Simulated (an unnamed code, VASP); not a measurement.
# C (Diamond): VASP beside the unnamed code

Aim: how closely do two programs agree when they are given the same cell, functional and k mesh?

Method: plane waves, with VASP 6.6.1 beside it; zone-centre phonons at r2SCAN and relaxation of cell and atoms at r2SCAN with rVV10, in the unnamed code.

### Step 1. The starting structure

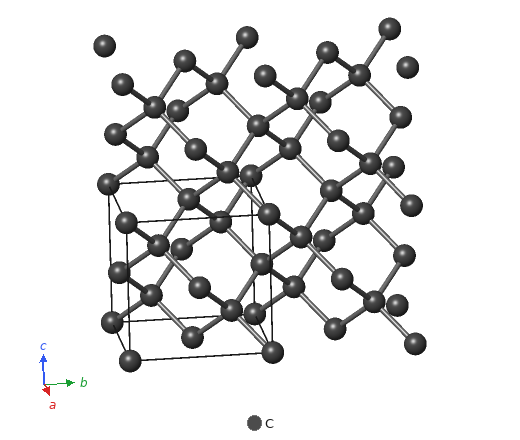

Start, viewed slightly off an axis; carbon dark grey. 1×2×2 cells are drawn. This picture shows the conventional cell, with its axes. Bonds to atoms that aren't drawn are left out. Some periodic images of atoms are drawn too.

As a file:

```cif
data_structure
_symmetry_space_group_name_H-M 'P 1'
_symmetry_Int_Tables_number 1
_cell_length_a 2.5195
_cell_length_b 2.5195
_cell_length_c 2.5195
_cell_angle_alpha 60.000
_cell_angle_beta 60.000
_cell_angle_gamma 60.000
_cell_volume 11.31
loop_
_atom_site_label
_atom_site_type_symbol
_atom_site_fract_x
_atom_site_fract_y
_atom_site_fract_z
_atom_site_occupancy
C1 C 0.75000 0.75000 0.75000 1
C2 C 0.50000 0.50000 0.50000 1
```

### Step 2. The unnamed code: zone-centre phonons, r2SCAN

The unnamed code runs on its default PAW (the set named soft_2) files.

Second derivatives magnify differences that forces hide, and they need a tight electronic threshold.

Contents of input.yaml:

```yaml
crystal:
  lattice:
    - [0.0, 1.7815724865, 1.7815724865]
    - [1.7815724865, 0.0, 1.7815724865]
    - [1.7815724865, 1.7815724865, 0.0]
  atoms:
    - { symbol: C, position: [0.75, 0.75, 0.75] }
    - { symbol: C, position: [0.5, 0.5, 0.5] }
hamiltonian:
  xc: r2scan
  pseudopotentials: { kind: paw }
kpoints:
  mp_grid: { grid: [14, 14, 14] }
scf:
  occupations: { method: gaussian, width: 0.03 }
phonons:
  method: dfpt
  qpoints: [[0, 0, 0]]
```

On the command line:

```bash
> dft run input.yaml --threads 4 --pin off --max-ram 9216MiB --backend cpu --events-out ev --progress --plain --runs-dir out
```

Numbers of over 12 decimals in the logs are rounded to 6 here.

Log:

```text
Engine: dft, aarch64-unknown-linux-gnu
Pseudopotentials: kind: paw
Pseudopotential: C, paw, valence charge 4, recommended cutoff 500 eV (meta_gga), C.paw
Functional definition: r2SCAN
  parameter k0 = 0.174
  parameter k1 = 0.065
  parameter a1 = 4.9479
  exchange = r2scan_x(k0 = k0, k1 = k1, a1 = a1)
  correlation = r2scan_c
Crystal: 2 atoms, lattice volume = 11.309 Å³
Basis set: ecut = 500 eV, 283 PW (Γ), exchange–correlation on 100×100×100 points (125 copies of the dense FFT grid, shifted against one another)
Bands: 8, of which v1, the nominal top of the filled ones, is band 4 counted from 1 (3 counted from 0)
Symmetry: 48 space group operations
k-points: 428 of 2744 (irreducible under 4 space group operations, time reversal used)
Non-local potential: C, projectors of the file, l = 0: 2, l = 1: 2, l = 2: 1
PAW form: soft (Blöchl's): semilocal exchange-correlation on the pseudo side does not see the compensation charge
PAW frozen core: C, regenerated for the run's functional (the file was generated under x = pbe(κ = 0.804, μ = 0.219515), c = pbe(β = 0.066725))
PAW one-centre angular grid: C, 302 points (default); XC on 239 of its mesh's 2573 points in the sphere
Initial density: superposition of atomic densities (neutral atoms: chi_scale 0, normalization atom), corrected by the library's trained network
Initial wavefunctions: pseudopotential atomic-orbital guess
Functional: x = r2scan, c = r2scan; τ floored in thin density (d = 2e-4 eV/Å³)
SCF iter   1: F=—  HF=-503.055371 eV  |F-HF|=—  |Δ(HF+E_count)|=         —  Δρ=8.84e-3  dr2=2.38e-3  dr2_τ=3.85e-1  ethr=1.77e-3  ⟨swp⟩=5.4  Hψ=23417  notcnv=0
preconditioner: auto → none  [insulator: Δε(μ)=4.298 eV  Ē_g=20.830 eV  σ=0.030 eV  W_gap=1.00  n_scr=0 (ndim 8)  ℏωp=31.2 eV  f_vac=0.000  D(μ)=0.00/eV (n_scr^D=0)  ε∞_Penn≈3.2]
SCF iter   2: F=—  HF=-503.111381 eV  |F-HF|=—  |Δ(HF+E_count)|=   5.60e-2  Δρ=5.58e-3  dr2=9.72e-4  dr2_τ=5.77e-5  ethr=2.98e-5  ⟨swp⟩=2.0  Hψ=10282  notcnv=0
SCF iter   3: F=—  HF=-503.111408 eV  |F-HF|=—  |Δ(HF+E_count)|=   2.64e-5  Δρ=1.87e-3  dr2=1.17e-4  dr2_τ=1.63e-5  ethr=1.21e-5  ⟨swp⟩=2.5  Hψ=5275  notcnv=0
SCF iter   4: F=—  HF=-503.111441 eV  |F-HF|=—  |Δ(HF+E_count)|=   3.29e-5  Δρ=3.78e-4  dr2=4.80e-6  dr2_τ=3.10e-7  ethr=1.47e-6  ⟨swp⟩=1.5  Hψ=3938  notcnv=0
SCF iter   5: F=—  HF=-503.111443 eV  |F-HF|=—  |Δ(HF+E_count)|=   2.44e-6  Δρ=9.06e-5  dr2=2.79e-7  dr2_τ=3.01e-8  ethr=6.00e-8  ⟨swp⟩=1.5  Hψ=3966  notcnv=0
SCF iter   6: F=—  HF=-503.111443 eV  |F-HF|=—  |Δ(HF+E_count)|=   2.35e-7  Δρ=4.86e-6  dr2=7.54e-10  dr2_τ=1.19e-10  ethr=3.48e-9  ⟨swp⟩=2.2  Hψ=5116  notcnv=0
SCF iter   7: F=-503.111443 eV  HF=-503.111443 eV  |F-HF|=4.43e-12  |Δ(HF+E_count)|=  7.45e-10  Δρ=4.25e-7  dr2=5.74e-12  dr2_τ=8.98e-13  ethr=1.00e-12  ⟨swp⟩=4.4  Hψ=15624  notcnv=0
SCF 1 converged in 7 iterations: F = -503.111443 eV  dr2 = 5.74e-12
  greatest PAW one-centre occupation: 0.659 electrons in one spin orbital (limit 2), on the C atom at site 1 (counted from 0), in its partial waves of l = 0
DFPT response loops at Γ: preconditioner auto → none (the input reference at scf.mixing.eps_inf says where Resta's filter doesn't serve); β = 0.50; Broyden in place of MSR1
SCF converged after 7 iterations
Free energy (F): -503.111443 eV
Harris-Foulkes:  -503.111443 eV  (|F-HF|=4.43e-12)
Internal energy: -503.111443 eV  (E = F + TS)
E sigma→0 (E₀):  -503.111443 eV
Fermi energy:    15.521289 eV
--- Per-component energies (eV) ---
  E_band       = 30.551204
  E_kinetic    = 184.348579
  E_local      = -120.922518  (includes V_loc(G=0)·N_el)
  E_nonlocal   = 52.556786
  E_hartree    = 26.637630
  E_xc         = -95.916718
  E_vxc        = -132.544116  (∫ρ·V_xc dr)
  E_paw        = -201.453224  (= ΣΔE_a)
  E_vpaw       = -13.156860  (= ΣTr[D̂ρ^β])
  E_aug_tail   = 0.000008  (compensation charges beyond the density's cutoff)
  E_vtau       = 6.994073  (kinetic-family band-sum trace: ∫τ·v_τ [+ j·A + Jᵃ·Aᵃ] dr)
  E_ewald      = -348.312438
  E_core_change = -0.049547  (= ΣΔE_core)
  E_smearing   = -0.000000  (= −TS)
  E_closure    = -0.000000  (closes the sum)
  Σ components = -503.111443   (vs F -503.111443, Δ=0.00e0)
--- Band table (eV; the first three rows and the last of 428) ---
  k-point 0: bands = ["-9.3714", "13.3432", "13.3432", "13.3432", "19.2318", "19.2318", "19.2318", "27.1888"]
  k-point 1: bands = ["-9.2236", "12.3425", "13.0841", "13.0841", "19.5715", "19.5715", "19.8264", "27.3395"]
  k-point 2: bands = ["-8.7815", "10.1648", "12.4816", "12.4816", "20.3670", "20.3670", "20.8325", "27.7819"]
  k-point 427: bands = ["-0.3832", "1.1763", "4.1656", "5.5832", "23.7384", "24.6937", "26.6703", "26.9796"]
--- Phonons (Γ-DFPT): 1 representative perturbation + reference, on 428 of 2744 k-points (Σ response iterations 5) ---
  k mesh reduced under 4 symmetry operations, with k and −k counted as one. Each operation leaves every solved perturbation unchanged. A smaller set is not considered because the functional reads the kinetic-energy density
  ASR residual: 2.885e-4 → 0.000e0 eV/Å²; symmetrization residual: 4.263e-14 eV/Å²
  ASR residual per site (eV/Å²): 2.88e-4 2.88e-4
  Γ frequencies (cm⁻¹): 0.00 0.00 0.00 1320.84 1320.84 1320.84
  non-analytic LO–TO correction: not included (Born effective charges unavailable; polar crystals: no LO–TO splitting at Γ)
--- Phonons (arbitrary-q DFPT): 1 explicit q-point ---
  q = [0, 0, 0] (of the zone-centre solve; hermiticity 5.44e-16, symmetrization 7.38e-16): 0.00 0.00 0.00 1320.84 1320.84 1320.84
  sum rule: each row above includes the acoustic sum rule's correction from the zone centre's row sums; it moved no ω² by more than (2.56 cm⁻¹)²
```

The job ended after 3.8 s (4 threads of Arm Neoverse V2, shared host; peak memory 0.52 GiB; 14 s of CPU time).

In the SCF lines HF is the Harris–Foulkes energy and dr2 the Hartree energy of the density residual, in eV; the loop may stop once dr2 is under the threshold and the program's other checks hold. Hψ counts applications of the Hamiltonian.

### Step 3. VASP: zone-centre phonons, r2SCAN

The same cell, functional, mesh and smearing now go to VASP, with its own data sets and cutoff.

Lines of VASP's logs that name or quote its potential files are left out.

Contents of INCAR:

```
SYSTEM = C
PREC = Accurate
ENCUT = 520
EDIFF = 1E-08
NELM = 100
ISMEAR = 0
SIGMA = 0.03
LREAL = .FALSE.
ALGO = Normal
METAGGA = R2SCAN
LASPH = .TRUE.
NBANDS = 10
LORBIT = 11
LWAVE = .FALSE.
LCHARG = .FALSE.
KPAR = 4
IBRION = 6
NFREE = 2
POTIM = 0.015
NSW = 1
ISIF = 2
```

Contents of POSCAR:

```
C
1.0
    0.0000000000      1.7815724865      1.7815724865
    1.7815724865      0.0000000000      1.7815724865
    1.7815724865      1.7815724865      0.0000000000
C
2
Direct
    0.7500000000      0.7500000000      0.7500000000
    0.5000000000      0.5000000000      0.5000000000
```

Contents of KPOINTS:

```
Automatic mesh
0
Gamma
14 14 14
0 0 0
```

The projector-augmented-wave data sets are C (PBE family, release 64).

On the command line:

```bash
> mpirun -np 4 vasp_std
```

Log:

```text
[banner, memory and clock lines left out]
running    4 mpi-ranks, on    1 nodes
 distrk:  each k-point on    1 cores,    4 groups
 distr:  one band on    1 cores,    1 groups

 POSCAR found type information on POSCAR C
 POSCAR found :  1 types and       2 ions
|                                                                             |
|               ----> ADVICE to this user running VASP <----                  |
|                                                                             |
|     You enforced a specific xc type in the INCAR file but a different       |
|     [... a line on the potential file left out ...]
|     I HOPE YOU KNOW WHAT YOU ARE DOING!                                     |
|                                                                             |

 LDA part: xc-table for (None), standard interpolation
 POSCAR, INCAR and KPOINTS ok, starting setup
 FFT: planning ... GRIDC
 FFT: planning ... GRID_SOFT
 FFT: planning ... GRID
 WAVECAR not read
 entering main loop
       N       E                     dE             d eps       ncg     rms          rms(c)
DAV:   1    -0.193974982448E+01   -0.19397E+01   -0.49234E+03  2208   0.789E+02
DAV:   2    -0.215984414912E+02   -0.19659E+02   -0.19145E+02  2904   0.132E+02
DAV:   3    -0.219484234467E+02   -0.34998E+00   -0.34891E+00  2432   0.139E+01
DAV:   4    -0.219491421195E+02   -0.71867E-03   -0.71864E-03  2280   0.725E-01
DAV:   5    -0.219491429398E+02   -0.82031E-06   -0.82034E-06  2374   0.243E-02    0.515E+00
DAV:   6    -0.197538934616E+02    0.21952E+01   -0.26568E-01  2292   0.405E+00    0.385E+00
DAV:   7    -0.196561199621E+02    0.97773E-01   -0.26004E-01  2270   0.393E+00    0.768E-01
DAV:   8    -0.196570182741E+02   -0.89831E-03   -0.36175E-03  2324   0.569E-01    0.400E-01
DAV:   9    -0.196573753248E+02   -0.35705E-03   -0.15389E-04  2252   0.155E-01    0.127E-02
DAV:  10    -0.196573756015E+02   -0.27666E-06   -0.29394E-06  2448   0.149E-02    0.674E-03
DAV:  11    -0.196573757646E+02   -0.16310E-06   -0.74831E-07  2278   0.832E-03    0.563E-04
DAV:  12    -0.196573757250E+02    0.39591E-07   -0.84490E-09  1840   0.770E-04    0.486E-04
DAV:  13    -0.196573757240E+02    0.98885E-09   -0.20443E-10  1126   0.160E-04
   1 F= -.19657376E+02 E0= -.19657376E+02  d E =-.782629E-15
 Found     1 degrees of freedom:
 Finite differences POTIM= 0.01500 DOF=   1
 bond charge predicted
       N       E                     dE             d eps       ncg     rms          rms(c)
DAV:   1    -0.196524021102E+02    0.49736E-02   -0.50205E-01  8576   0.574E+00    0.119E-01
DAV:   2    -0.196530653362E+02   -0.66323E-03   -0.32016E-03  9876   0.556E-01    0.748E-02
DAV:   3    -0.196530259745E+02    0.39362E-04   -0.23997E-04  9290   0.128E-01    0.724E-03
DAV:   4    -0.196530254945E+02    0.47996E-06   -0.10180E-05  9668   0.316E-02    0.442E-03
DAV:   5    -0.196530252232E+02    0.27133E-06   -0.14058E-06  9146   0.975E-03    0.329E-04
DAV:   6    -0.196530252382E+02   -0.15006E-07   -0.60669E-08  9594   0.229E-03    0.216E-04
DAV:   7    -0.196530252359E+02    0.22843E-08   -0.11461E-09  4682   0.327E-04
   2 F= -.19653025E+02 E0= -.19653025E+02  d E =-.997563E-39
 Finite differences progress:
  Degree of freedom:   1/  1
  Displacement:        1/  2
  Total:               1/  2
 bond charge predicted
       N       E                     dE             d eps       ncg     rms          rms(c)
DAV:   1    -0.196510471069E+02    0.19781E-02   -0.12029E+00  8596   0.832E+00    0.237E-01
DAV:   2    -0.196531861668E+02   -0.21391E-02   -0.76997E-03  9640   0.829E-01    0.149E-01
DAV:   3    -0.196530286289E+02    0.15754E-03   -0.95095E-04  9246   0.254E-01    0.143E-02
DAV:   4    -0.196530258464E+02    0.27825E-05   -0.37654E-05  9584   0.605E-02    0.860E-03
DAV:   5    -0.196530252072E+02    0.63922E-06   -0.51048E-06  9186   0.185E-02    0.611E-04
DAV:   6    -0.196530252204E+02   -0.13227E-07   -0.21639E-07  9708   0.426E-03    0.367E-04
DAV:   7    -0.196530252233E+02   -0.28338E-08   -0.48954E-09  5414   0.694E-04
   3 F= -.19653025E+02 E0= -.19653025E+02  d E =-.100391E-38
 Finite differences progress:
  Degree of freedom:   1/  1
  Displacement:        2/  2
  Total:               2/  2
```

Parts of OUTCAR (step 3):

```text
ion  position               nearest neighbor table
   1  0.750  0.750  0.750-   2 1.54   2 1.54   2 1.54   2 1.54
   2  0.500  0.500  0.500-   1 1.54   1 1.54   1 1.54   1 1.54

  LATTYP: Found a face centered cubic cell.
 ALAT       =     3.5631449730

 Subroutine GETGRP returns: Found 48 space group operations
 (whereof 24 operations were pure point group operations)

The static configuration has the point symmetry T_d .
 The point group associated with its full space group is O_h .

 Found    104 irreducible k-points:

   k-points           NKPTS =    104   k-points in BZ     NKDIM =    104   number of bands    NBANDS=     10

   dimension x,y,z NGX =    20 NGY =   20 NGZ =   20
   dimension x,y,z NGXF=    40 NGYF=   40 NGZF=   40

   ENCUT  =  520.0 eV  38.22 Ry    6.18 a.u.   4.68  4.68  4.68*2*pi/ulx,y,z

   NELECT =       8.0000    total number of electrons

 k-points in reciprocal lattice and weights: Automatic mesh
   0.00000000  0.00000000  0.00000000       0.000
   0.07142857  0.00000000  0.00000000       0.003
   0.14285714  0.00000000  0.00000000       0.003
   0.21428571  0.00000000  0.00000000       0.003
   0.28571429  0.00000000  0.00000000       0.003
   0.35714286  0.00000000  0.00000000       0.003
   0.42857143  0.00000000  0.00000000       0.003
   0.50000000  0.00000000  0.00000000       0.001
   0.07142857  0.07142857  0.00000000       0.002
[...]
-0.28571429  0.42857143  0.21428571       0.009
  -0.28571429  0.50000000  0.21428571       0.004

 average (electrostatic) potential at core
       1 -47.4030       2 -47.4031

 E-fermi :  10.2653

 k-point     1 :       0.0000    0.0000    0.0000
  band No.  band energies     occupation
      1     -12.9810      2.00000
      2       9.5129      2.00000
      3       9.7602      2.00000
      4      10.0007      2.00000
      5      15.3902      0.00000
      6      15.5965      0.00000
      7      15.8139      0.00000
      8      23.6465      0.00000
      9      30.1903      0.00000
    ...

 k-point     2 :       0.0714    0.0000    0.0000
  band No.  band energies     occupation
      1     -12.8330      2.00000
      2       8.6091      2.00000
      3       9.4298      2.00000
      4       9.7209      2.00000
      5      15.7474      0.00000
      6      15.9831      0.00000
      7      16.3458      0.00000
      8      23.7991      0.00000
      9      30.4432      0.00000
    ...

 k-point     3 :       0.1429    0.0000    0.0000
  band No.  band energies     occupation
      1     -12.3905      2.00000
      2       6.4764      2.00000
      3       8.8092      2.00000
      4       9.0843      2.00000
      5      16.5677      0.00000
      6      16.8164      0.00000
      7      17.3163      0.00000
      8      24.2459      0.00000
      9      31.0287      0.00000
    ...

  Total        0.0047639      0.0086507      0.0086507      0.0000000      0.0363627      0.0000000
  in kB        0.6748947      1.2255221      1.2255221      0.0000000      5.1514179      0.0000000
  external PRESSURE =       1.0419796 kB  Pullay stress =       0.0000000 kB

  energy-cutoff  :      520.00
  volume of cell :       11.31
      direct lattice vectors                 reciprocal lattice vectors
     0.000000000  1.781572486  1.781572486    -0.280650944  0.280650944  0.280650944
     1.781572486  0.000000000  1.781572486     0.280650944 -0.280650944  0.280650944
     1.781572486  1.781572486  0.000000000     0.280650944  0.280650944 -0.280650944

 POSITION                                       TOTAL-FORCE (eV/Angst)
 -----------------------------------------------------------------------------------
      2.65736      2.67236      2.67236         0.579967      0.000000      0.000000
      1.78157      1.78157      1.78157        -0.579967      0.000000      0.000000
 -----------------------------------------------------------------------------------
    total drift:                               -0.000010     -0.000000     -0.000000

  FREE ENERGIE OF THE ION-ELECTRON SYSTEM (eV)
  ---------------------------------------------------
  free  energy   TOTEN  =       -19.6530252233 eV

  energy  without entropy=      -19.6530252233  energy(sigma->0) =      -19.65302522

 Eigenvectors and eigenvalues of the dynamical matrix
 ----------------------------------------------------

   1 f  =   39.666850 THz   249.234171 2PiTHz 1323.143706 cm-1   164.048838 meV
             X         Y         Z           dx          dy          dz
      2.672359  2.672359  2.672359     0.000000   -0.707107    0.000000
      1.781572  1.781572  1.781572     0.000000    0.707107    0.000000

   2 f  =   39.666850 THz   249.234171 2PiTHz 1323.143706 cm-1   164.048838 meV
             X         Y         Z           dx          dy          dz
      2.672359  2.672359  2.672359    -0.707107    0.000000    0.000000
      1.781572  1.781572  1.781572     0.707107    0.000000    0.000000

   3 f  =   39.666850 THz   249.234171 2PiTHz 1323.143706 cm-1   164.048838 meV
             X         Y         Z           dx          dy          dz
      2.672359  2.672359  2.672359     0.000000    0.000000   -0.707107
      1.781572  1.781572  1.781572     0.000000    0.000000    0.707107

   4 f  =    0.000000 THz     0.000000 2PiTHz    0.000000 cm-1     0.000000 meV
             X         Y         Z           dx          dy          dz
      2.672359  2.672359  2.672359     0.707107    0.000000    0.000000
      1.781572  1.781572  1.781572     0.707107    0.000000    0.000000

   5 f  =    0.000000 THz     0.000000 2PiTHz    0.000000 cm-1     0.000000 meV
             X         Y         Z           dx          dy          dz
      2.672359  2.672359  2.672359     0.000000    0.707107    0.000000
      1.781572  1.781572  1.781572     0.000000    0.707107    0.000000

   6 f  =    0.000000 THz     0.000000 2PiTHz    0.000000 cm-1     0.000000 meV
             X         Y         Z           dx          dy          dz
      2.672359  2.672359  2.672359     0.000000    0.000000    0.707107
      1.781572  1.781572  1.781572     0.000000    0.000000    0.707107

 ELASTIC MODULI CONTR FROM IONIC RELAXATION (kBar)
 Direction    XX          YY          ZZ          XY          YZ          ZX
 --------------------------------------------------------------------------------
 XX          -0.0000      0.0000      0.0000      0.0000     -0.0000      0.0000
 YY           0.0000     -0.0000      0.0000      0.0000      0.0000      0.0000
 ZZ           0.0000      0.0000     -0.0000     -0.0000      0.0000      0.0000
 XY           0.0000      0.0000     -0.0000    -21.5563      0.0000      0.0000
 YZ          -0.0000      0.0000      0.0000      0.0000    -21.5563      0.0000
 ZX           0.0000      0.0000      0.0000      0.0000      0.0000    -21.5563
 --------------------------------------------------------------------------------

 total charge
# of ion       s       p       d       tot
------------------------------------------
    1        0.846   1.741   0.000   2.587
    2        0.846   1.741   0.000   2.587
--------------------------------------------------
tot          1.693   3.482   0.000   5.175

[... 3 further parts left out ...]
```

CONTCAR:

```
C
   1.00000000000000
     0.0000000000000000    1.7815724865000000    1.7815724865000000
     1.7815724865000000    0.0000000000000000    1.7815724865000000
     1.7815724865000000    1.7815724865000000    0.0000000000000000
  C
     2
Direct
     0.7542097641588158    0.7457902358411842    0.7457902358411843
     0.5000000000000000    0.5000000000000000    0.5000000000000000
```

### Step 4. Differences

Known differences besides the PAW data sets themselves: VASP keeps PBE cores, the unnamed code makes them for the functional; the cutoff is 500 eV in the unnamed code and 520 eV in VASP; VASP uses finite displacements, the unnamed code perturbation theory. Total energies have different zeros and are not compared.

Compared:

| quantity | unnamed code | VASP | difference |
| --- | --- | --- | --- |
| mode 4 to 6 (cm⁻¹) | 1320.8 | 1323.1 | -0.17 % |

(Continued in part 2 of 2.)

[Lines on the potential files, build, host, timing and source positions are cut from VASP's logs without a mark.]

[Logs are printed without paths, hosts, clocks, repeated set-up lines and the standing remarks that a program may print on its own settings, such as how far it seeks lower states.]

[Hosts, paths, dates, database ids (printed as entryN), source tags and the programs' standing remarks are cut or masked in the printed files.]
